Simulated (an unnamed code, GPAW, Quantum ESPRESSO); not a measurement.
# Bands by layer and vacuum level of monolayer Sc2CCl2, part 4 of 7

How far below the vacuum do the levels of monolayer Sc2CCl2 lie, and where along the normal do they sit?

unnamed code, Quantum ESPRESSO 7.5 and GPAW 26.7.0; DFT, LDA, plane-wave PAW, default files, scalar-relativistic (the session's first sound run).

So far, gap on the k-mesh (eV): step 2 (the crystal that the slab is cut from) 0.785.

### Step 5. Quantum ESPRESSO: self-consistent run

This step: DFT, LDA, plane waves, ultrasoft GBRV pseudopotentials, scalar-relativistic (Quantum ESPRESSO 7.5).

The main run's cell is run in Quantum ESPRESSO, with other potentials, to see which digits hang on the program.

scf.in

```
&control
  calculation = 'scf'
  prefix = 'pes'
  outdir = './tmp'
  pseudo_dir = './pp'
  tprnfor = .true.
/
&system
  ibrav = 0
  nat = 5
  ntyp = 3
  ecutwfc = 40.0
  ecutrho = 200.0
  occupations = 'smearing'
  nbnd = 28
  smearing = 'fd'
  degauss = 0.00147
/
&electrons
  conv_thr = 5e-09
  mixing_beta = 0.3
  electron_maxstep = 120
  mixing_mode = 'local-TF'
/
ATOMIC_SPECIES
Cl 35.4500 cl_lda_v1.4.uspp.F.UPF
Sc 44.9559 sc_lda_v1.uspp.F.UPF
C 12.0110 c_lda_v1.2.uspp.F.UPF
CELL_PARAMETERS angstrom
 3.334859650 -0.000000000 -0.000000000
 -1.667429825 2.888073175 -0.000000000
 -0.000000000 -0.000000000 20.791038569
ATOMIC_POSITIONS crystal
Cl 0.333333333 0.666666667 0.636848720
Sc 0.666666667 0.333333333 0.558224659
C 0.000000000 0.000000000 0.500000000
Sc 0.333333333 0.666666667 0.441775341
Cl 0.666666667 0.333333333 0.363151280
K_POINTS automatic
12 12 1 0 0 0
```

Launch:

```console
$ OMP_NUM_THREADS=1 mpirun -n 8 pw.x -nk 8 -in scf.in > scf.out
```

The log of the run:

```text
Program PWSCF v.7.5 starts

     This program is part of the open-source Quantum ESPRESSO suite
     for quantum simulation of materials; please cite
         "P. Giannozzi et al., J. Phys.:Condens. Matter 21 395502 (2009);
         "P. Giannozzi et al., J. Phys.:Condens. Matter 29 465901 (2017);
         "P. Giannozzi et al., J. Chem. Phys. 152 154105 (2020);
          URL
     in publications or presentations arising from this work. More details at

     Parallel version (MPI & OpenMP), running on       8 processor cores
     Number of MPI processes:                 8
     Threads/MPI process:                     1

     MPI processes distributed on     1 nodes
     272915 MiB available memory on the printing compute node when the environment starts

     Current dimensions of program PWSCF are:
     Max number of different atomic species (ntypx) = 10
     Max number of k-points (npk) =  40000
     Max angular momentum in pseudopotentials (lmaxx) =  4
     Message from routine setup:
     using ibrav=0 with symmetry is DISCOURAGED, use correct ibrav instead

     K-points division:     npool     =       8
     Subspace diagonalization in iterative solution of the eigenvalue problem:
     a serial algorithm will be used

     G-vector sticks info
     --------------------
     sticks:   dense  smooth     PW     G-vecs:    dense   smooth      PW
     Sum         547     433    127                64467    46179    7665

     Using Slab Decomposition

     bravais-lattice index     =            0
     lattice parameter (alat)  =       6.3020  a.u.
     unit-cell volume          =    1351.3210 (a.u.)^3
     number of atoms/cell      =            5
     number of atomic types    =            3
     number of electrons       =        40.00
     number of Kohn-Sham states=           28
     kinetic-energy cutoff     =      40.0000  Ry
     charge density cutoff     =     200.0000  Ry
     scf convergence threshold =      5.0E-09
     mixing beta               =       0.3000
     number of iterations used =            8  local-TF  mixing
     Exchange-correlation= SLA  PZ   NOGX NOGC
                           (   1   1   0   0   0   0   0)

     celldm(1)=   6.301971  celldm(2)=   0.000000  celldm(3)=   0.000000
     celldm(4)=   0.000000  celldm(5)=   0.000000  celldm(6)=   0.000000

     crystal axes: (cart. coord. in units of alat)
               a(1) = (   1.000000  -0.000000  -0.000000 )
               a(2) = (  -0.500000   0.866025  -0.000000 )
               a(3) = (  -0.000000  -0.000000   6.234457 )

     reciprocal axes: (cart. coord. in units 2 pi/alat)
               b(1) = (  1.000000  0.577350  0.000000 )
               b(2) = (  0.000000  1.154701  0.000000 )
               b(3) = (  0.000000  0.000000  0.160399 )

     PseudoPot. # 1 for Cl read from file:
     ./pp/cl_lda_v1.4.uspp.F.UPF
     Pseudo is Ultrasoft + core correction, Zval =  7.0
     Generated by new atomic code, or converted to UPF format
     Using radial grid of  909 points,  6 beta functions with:
                l(1) =   0
                l(2) =   0
                l(3) =   1
                l(4) =   1
                l(5) =   2
                l(6) =   2
     Q(r) pseudized with  8 coefficients,  rinner =    1.300   1.300   1.300
                                                       1.300   1.300

     PseudoPot. # 2 for Sc read from file:
     ./pp/sc_lda_v1.uspp.F.UPF
     Pseudo is Ultrasoft + core correction, Zval = 11.0
     Generated by new atomic code, or converted to UPF format
     Using radial grid of  849 points,  6 beta functions with:
                l(1) =   0
                l(2) =   0
                l(3) =   1
                l(4) =   1
                l(5) =   2
                l(6) =   2
     Q(r) pseudized with  6 coefficients,  rinner =    1.200   1.200   1.200
                                                       1.200   1.200

     PseudoPot. # 3 for C  read from file:
     ./pp/c_lda_v1.2.uspp.F.UPF
     Pseudo is Ultrasoft + core correction, Zval =  4.0
     Generated by new atomic code, or converted to UPF format
     Using radial grid of  721 points,  4 beta functions with:
                l(1) =   0
                l(2) =   0
                l(3) =   1
                l(4) =   1
     Q(r) pseudized with  8 coefficients,  rinner =    1.100   1.100   1.100

     atomic species   valence    mass     pseudopotential
     Cl                7.00    35.45000     Cl( 1.00)
     Sc               11.00    44.95590     Sc( 1.00)
     C                 4.00    12.01100     C ( 1.00)

     12 Sym. Ops., with inversion, found

   Cartesian axes

     site n.     atom                  positions (alat units)
         1        Cl     tau(   1) = (  -0.0000000   0.5773503   3.9704059  )
         2        Sc     tau(   2) = (   0.5000000   0.2886751   3.4802275  )
         3        C      tau(   3) = (   0.0000000   0.0000000   3.1172284  )
         4        Sc     tau(   4) = (  -0.0000000   0.5773503   2.7542293  )
         5        Cl     tau(   5) = (   0.5000000   0.2886751   2.2640510  )

     number of k points=    19  Fermi-Dirac smearing, width (Ry)=  0.0015
                       cart. coord. in units 2pi/alat
        k(    1) = (   0.0000000   0.0000000   0.0000000), wk =   0.0138889
        k(    2) = (   0.0000000   0.0962250   0.0000000), wk =   0.0833333
        k(    3) = (   0.0000000   0.1924501   0.0000000), wk =   0.0833333
        k(    4) = (   0.0000000   0.2886751   0.0000000), wk =   0.0833333
        k(    5) = (   0.0000000   0.3849002   0.0000000), wk =   0.0833333
        k(    6) = (   0.0000000   0.4811252   0.0000000), wk =   0.0833333
        k(    7) = (   0.0000000  -0.5773503   0.0000000), wk =   0.0416667
        k(    8) = (   0.0833333   0.1443376   0.0000000), wk =   0.0833333
        k(    9) = (   0.0833333   0.2405626   0.0000000), wk =   0.1666667
        k(   10) = (   0.0833333   0.3367877   0.0000000), wk =   0.1666667
        k(   11) = (   0.0833333   0.4330127   0.0000000), wk =   0.1666667
        k(   12) = (   0.0833333   0.5292377   0.0000000), wk =   0.1666667
        k(   13) = (   0.1666667   0.2886751   0.0000000), wk =   0.0833333
        k(   14) = (   0.1666667   0.3849002   0.0000000), wk =   0.1666667
        k(   15) = (   0.1666667   0.4811252   0.0000000), wk =   0.1666667
        k(   16) = (   0.1666667   0.5773503   0.0000000), wk =   0.0833333
        k(   17) = (   0.2500000   0.4330127   0.0000000), wk =   0.0833333
        k(   18) = (   0.2500000   0.5292377   0.0000000), wk =   0.1666667
[...]
negative rho (up, down):  2.750E-02 0.000E+00

     total energy              =    -267.31572930 Ry
     estimated scf accuracy    <       0.00000235 Ry

     iteration # 15     ecut=    40.00 Ry     beta= 0.30
     Davidson diagonalization with overlap
     ethr =  5.87E-09,  avg # of iterations =  4.3

     negative rho (up, down):  2.758E-02 0.000E+00

     total energy              =    -267.31572909 Ry
     estimated scf accuracy    <       0.00000416 Ry

     iteration # 16     ecut=    40.00 Ry     beta= 0.30
     Davidson diagonalization with overlap
     ethr =  5.87E-09,  avg # of iterations =  4.0

     negative rho (up, down):  2.767E-02 0.000E+00

     total energy              =    -267.31573031 Ry
     estimated scf accuracy    <       0.00000060 Ry

     iteration # 17     ecut=    40.00 Ry     beta= 0.30
     Davidson diagonalization with overlap
     ethr =  1.50E-09,  avg # of iterations =  3.8

     negative rho (up, down):  2.760E-02 0.000E+00

     total energy              =    -267.31573017 Ry
     estimated scf accuracy    <       0.00000135 Ry

     iteration # 18     ecut=    40.00 Ry     beta= 0.30
     Davidson diagonalization with overlap
     ethr =  1.50E-09,  avg # of iterations =  3.8

     negative rho (up, down):  2.760E-02 0.000E+00

     total energy              =    -267.31573026 Ry
     estimated scf accuracy    <       0.00000016 Ry

     iteration # 19     ecut=    40.00 Ry     beta= 0.30
     Davidson diagonalization with overlap
     ethr =  4.07E-10,  avg # of iterations =  1.9

     negative rho (up, down):  2.761E-02 0.000E+00

     total energy              =    -267.31573024 Ry
     estimated scf accuracy    <       0.00000011 Ry

     iteration # 20     ecut=    40.00 Ry     beta= 0.30
     Davidson diagonalization with overlap
     ethr =  2.70E-10,  avg # of iterations =  4.0

     negative rho (up, down):  2.760E-02 0.000E+00

     End of self-consistent calculation

          k = 0.0000 0.0000 0.0000 (  5767 PWs)   bands (ev):

   -47.7057 -47.6411 -26.8841 -26.5344 -26.5085 -26.5085 -26.4573 -26.4573
   -15.7873 -15.7427  -8.9024  -4.9712  -3.9595  -2.6006  -2.6006  -2.3702
    -2.3702  -1.1689  -0.1148  -0.1148   2.3918   2.3918   2.5808   3.9528
     3.9528   3.9561   3.9561   4.0493

          k = 0.0000 0.0962 0.0000 (  5781 PWs)   bands (ev):

   -47.7022 -47.6395 -26.8753 -26.5670 -26.5165 -26.5002 -26.4779 -26.4592
   -15.7418 -15.7019  -8.8424  -4.8839  -4.0260  -2.7130  -2.6741  -2.6168
    -2.4166  -1.1146  -0.3850  -0.1881   2.2399   2.5238   2.6730   3.8452
     3.9010   3.9860   4.0483   4.3578

          k = 0.0000 0.1925 0.0000 (  5805 PWs)   bands (ev):

   -47.6924 -47.6354 -26.8522 -26.6362 -26.5375 -26.5371 -26.4919 -26.4657
   -15.6162 -15.5881  -8.6773  -4.6492  -4.1643  -3.3573  -3.1021  -2.6750
    -2.5430  -1.0721  -0.8713  -0.3245   1.8174   2.8592   2.9134   3.7729
     3.8844   4.0715   4.2920   4.9784

          k = 0.0000 0.2887 0.0000 (  5787 PWs)   bands (ev):

   -47.6785 -47.6303 -26.8276 -26.7226 -26.6029 -26.5633 -26.4947 -26.4763
   -15.4406 -15.4265  -8.4472  -4.3685  -4.2753  -4.1147  -3.7232  -2.7826
    -2.7116  -1.3073  -1.0329  -0.4118   1.3284   3.2216   3.3091   3.8495
     3.9772   4.2070   4.5867   5.5857

          k = 0.0000 0.3849 0.0000 (  5777 PWs)   bands (ev):

   -47.6635 -47.6262 -26.8381 -26.7924 -26.6402 -26.5882 -26.5041 -26.4880
   -15.2597 -15.2564  -8.2030  -4.8055  -4.6513  -4.1679  -3.9355  -2.9207
    -2.8659  -1.6214  -1.0286  -0.4319   0.9153   3.6363   3.7958   3.8613
     4.2949   4.4008   4.8327   5.9264

          k = 0.0000 0.4811 0.0000 (  5779 PWs)   bands (ev):

   -47.6512 -47.6246 -26.8881 -26.8253 -26.6338 -26.6058 -26.5186 -26.4971
[...]
4.5889   4.7038   4.9952   5.8488

          k = 0.0000-0.5774 0.0000 (  5768 PWs)   bands (ev):

[...]
4.8201   4.8217   5.0611   5.5936

          k = 0.0833 0.1443 0.0000 (  5819 PWs)   bands (ev):

[...]
3.8921   4.0268   4.1473   4.8120

          k = 0.0833 0.2406 0.0000 (  5791 PWs)   bands (ev):

[...]
4.0204   4.1436   4.3806   5.3899

          k = 0.0833 0.3368 0.0000 (  5787 PWs)   bands (ev):

[...]
4.1539   4.3991   4.6824   5.8313

          k = 0.0833 0.4330 0.0000 (  5773 PWs)   bands (ev):

[...]
4.4248   4.6459   4.9290   5.9414

          k = 0.0833 0.5292 0.0000 (  5773 PWs)   bands (ev):

[...]
4.7717   4.8479   5.0321   5.7902

          k = 0.1667 0.2887 0.0000 (  5791 PWs)   bands (ev):

[...]
4.2884   4.4490   4.4792   5.7629

          k = 0.1667 0.3849 0.0000 (  5763 PWs)   bands (ev):

[...]
4.4882   4.7702   4.8901   5.9235

          k = 0.1667 0.4811 0.0000 (  5751 PWs)   bands (ev):

[...]
4.5023   4.9590   5.1751   5.9524

          k = 0.1667 0.5774 0.0000 (  5748 PWs)   bands (ev):

[...]
4.7269   4.8118   5.2896   5.9250

          k = 0.2500 0.4330 0.0000 (  5758 PWs)   bands (ev):

[...]
-15.0760 -15.0749  -7.9274  -4.9195  -4.8834  -3.9021  -3.8427  -3.7897
    -3.7172  -1.7812  -1.2325  -0.9105   2.4313   2.5086   4.0624   4.3053
     4.5058   4.9714   5.4131   5.9904

          k = 0.2500 0.5292 0.0000 (  5745 PWs)   bands (ev):

   -47.6374 -47.6263 -26.8378 -26.8018 -26.7345 -26.6171 -26.5620 -26.5232
   -15.0073 -15.0054  -7.8166  -4.9831  -4.9424  -4.1206  -4.0848  -3.7720
    -3.7135  -1.8495  -1.4314  -0.8305   2.3638   3.1886   4.0260   4.1876
     4.4302   4.7912   5.7321   5.8508

          k = 0.3333 0.5774 0.0000 (  5682 PWs)   bands (ev):

   -47.6305 -47.6305 -26.7931 -26.7931 -26.7917 -26.6344 -26.5433 -26.5433
   -14.9809 -14.9809  -7.7778  -4.7497  -4.7439  -4.4771  -4.4771  -3.7062
    -3.7062  -1.7055  -1.7055  -0.7948   2.9159   3.3287   3.3287   4.3382
     4.5059   4.5059   5.7578   6.1403

     the Fermi energy is     0.2135 ev

!    total energy              =    -267.31573026 Ry
     estimated scf accuracy    <          2.7E-09 Ry
     smearing contrib. (-TS)   =      -0.00000000 Ry
     internal energy E=F+TS    =    -267.31573026 Ry

     The total energy is F=E-TS. E is the sum of the following terms:
     one-electron contribution =   -1794.51551277 Ry
     hartree contribution      =     900.08313249 Ry
     xc contribution           =     -49.03331616 Ry
     ewald contribution        =     676.14996618 Ry

     convergence has been achieved in  20 iterations

     negative rho (up, down):  2.760E-02 0.000E+00

     Forces acting on atoms (cartesian axes, Ry/au):

     atom    1 type  1   force =    -0.00000000   -0.00000000    0.00392762
     atom    2 type  2   force =    -0.00000000   -0.00000000    0.00404300
     atom    3 type  3   force =     0.00000000    0.00000000    0.00000000
     atom    4 type  2   force =     0.00000000    0.00000000   -0.00404300
     atom    5 type  1   force =     0.00000000   -0.00000000   -0.00392762

     Total force =     0.007971     Total SCF correction =     0.000180

     XML data file, charge density, pseudopotentials, collected wavefunctions

     Called by init_run:

     Called by electrons:

     Called by c_bands:

     Called by *egterg:

     Called by h_psi:

     General routines

     Parallel routines

=------------------------------------------------------------------------------=
   JOB DONE.
=------------------------------------------------------------------------------=
```

This step gave:

- free energy: -3637.0158 eV
- Fermi energy: 0.2135 eV
- gap on the k-mesh: 0.6633 eV

### Step 6. Quantum ESPRESSO: planar potential

pp.x writes the bare plus Hartree potential and average.x takes its planar mean, whose flat part in the vacuum is the vacuum level.

pp.in

```
&inputpp
  prefix = 'pes'
  outdir = './tmp'
  filplot = 'v.dat'
  plot_num = 11
/
```

average.in

```
1
v.dat
1.0
400
3
3.779
```

Launch:

```console
$ OMP_NUM_THREADS=1 pp.x -in pp.in > pp.out
$ OMP_NUM_THREADS=1 average.x < average.in > average.out
```

The log of the run:

```text
[banner, memory and clock lines left out]
Program POST-PROC v.7.5 starts

          URL

     ./tmp/pes.save/

     IMPORTANT: XC functional enforced from input :
     Exchange-correlation= PZ
                           (   1   1   0   0   0   0   0)
     Any further DFT definition will be discarded
     Please, verify this is what you really want

     G-vector sticks info

     Check: negative core charge=   -0.000002

     negative rho (up, down):  2.760E-02 0.000E+00

     Calling punch_plot, plot_num =  11
     Writing data to file  v.dat
     Message from routine chdens:
     namelist plot not found or invalid, exiting
```

This step gave:

- ionisation potential, upper face: 6.017 eV
- upper vacuum level less the lowest empty level (Kohn–Sham affinity): 5.354 eV
- ionisation potential, lower face: 6.017 eV

The planar mean, electrostatic potential oscillates, so the rows of the table below give means over windows of 1.66 Å about each position, cut where the curve ends. Its maxima inside the range that stand out by 2 % of the span (Å: eV): 8.3: -2.85, 9.9: -4.48, 10.9: -4.48, 12.5: -2.85. Its minima: 7.6: -13.8, 9.1: -10.8, 10.4: -6.40, 11.6: -10.8, 13.2: -13.8.

From the valence-band maximum. Planar mean, electrostatic potential against z; means over each step:

```csv
z (Å),"planar mean, electrostatic potential (eV)"
0.83,6.02
2.49,6.02
4.15,6.02
5.81,5.65
7.47,-6.08
9.13,-7.27
10.79,-6.49
12.45,-7.63
14.11,0.423
15.77,5.99
17.43,6.02
19.09,6.02
```

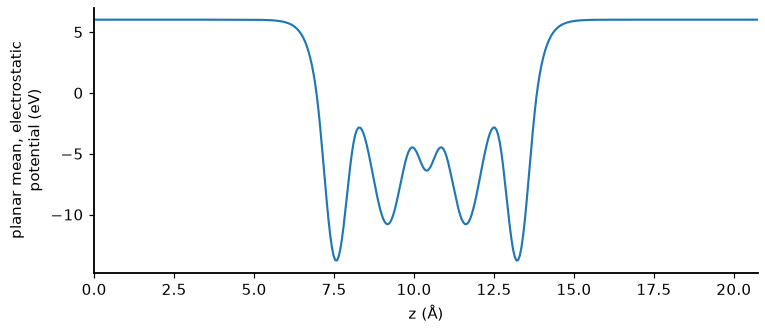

Planar mean, electrostatic potential, plotted against z.

(Part 4 of 7 ends here.)

[Logs are printed without paths, hosts, clocks, repeated set-up lines and the standing remarks that a program may print on its own settings, such as how far it seeks lower states.]

[Hosts, paths, dates, database ids (printed as entryN), source tags and the programs' standing remarks are cut or masked in the printed files.]

[Maps of the electrostatic potential energy from the unnamed code leave out the sawtooth potential of an applied field or a dipole correction, so their vacuum need not be flat; work functions include it.]
